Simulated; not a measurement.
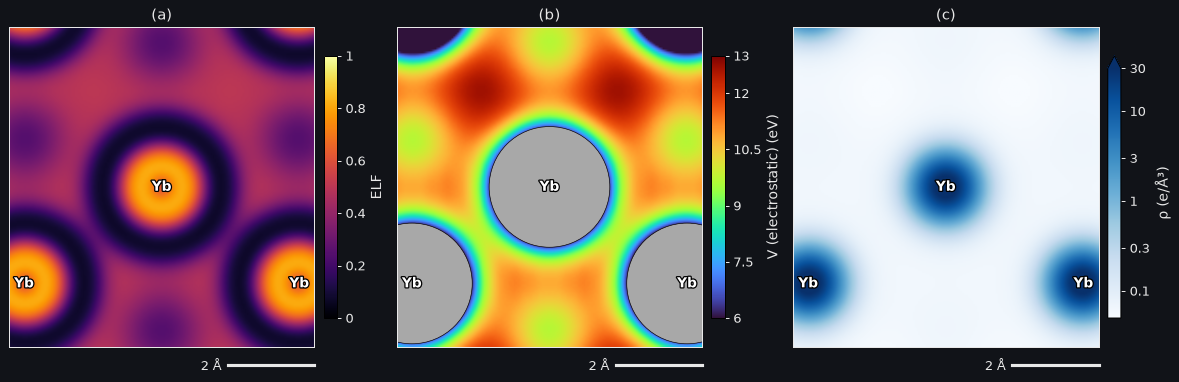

Figure. Yb. (a) electron localisation function; (b) electrostatic potential energy of an electron; (c) valence pseudo-density on the (110) plane of the conventional cell. Grey discs cover the atomic cores in the potential map.

Space group P6₃/mmc; computed pressure about −3 GPa in this cell; no Hubbard U on the f states and no spin–orbit coupling; the program warned that a starting moment wasn't kept; spin-polarised, but the moments vanished.

Computed with an electronic-structure code, Kohn-Sham DFT of a periodic cell, PBEsol, built-in PAW.

Core electrons are frozen (PAW), and the valence fields are smoothed inside the atomic spheres.

Input

```
crystal:
  lattice:
    - [3.8799, 0.0, 0.0]
    - [-1.93995, 3.3600919641, 0.0]
    - [0.0, 0.0, 6.3859]
  atoms:
    - { symbol: Yb, position: [0.6666666667, 0.3333333333, 0.75], spin: 2.5 }
    - { symbol: Yb, position: [0.3333333333, 0.6666666667, 0.25], spin: 2.5 }
hamiltonian:
  xc: pbesol
  pseudopotentials: { kind: paw }
magnetization:
  spin_polarized: true
kpoints:
  mp_grid: { grid: [8, 8, 4] }
scf:
  occupations: { method: fermi_dirac, width: 0.05 }
output:
  forces: true
  stress: true
  eigenvalues: true
  write_density: true
  write_potential: true
  elf: true
  volumetric_format: npy
```

Run with:

```sh
dft run input.yaml --threads 2 --pin off --max-ram 5632MiB --backend cpu --events-out ev --progress --plain --runs-dir out
```

Below, planes, directions and counts refer to the conventional cell (a = 3.88 Å, b = 3.88 Å, c = 6.39 Å, α = 90.00°, β = 90.00°, γ = 120.00°).

What do the fields say about this system?

- Atoms in the plane: Yb.
- Yb–Yb (3.90 Å): the density is about 0.06 e/Å³ at the midpoint; the ELF is about 0.25 at the midpoint; no shared electron pair shows on this line.
- Between the atoms the lowest density in this plane is 0.05 e/Å³.
- The features right at Yb lie inside the PAW spheres, where the map follows smoothed inner orbitals and isn't to be read closely.
- Outside the cores the potential energy rises away from the atoms and is highest about 2.7 Å from the nearest atoms; its zero is arbitrary.

Does the calculation give a band gap?

It is metallic or semimetallic at this level of theory: no gap opens.

Run time: the PBEsol single point behind this (2 atoms in its input) needed 3.5 s (wall time) on 2 threads of AMD EPYC 9R45 (Zen 5), with a peak memory of 0.5 GiB. The host was shared, so the time is rough. The program was a development build.
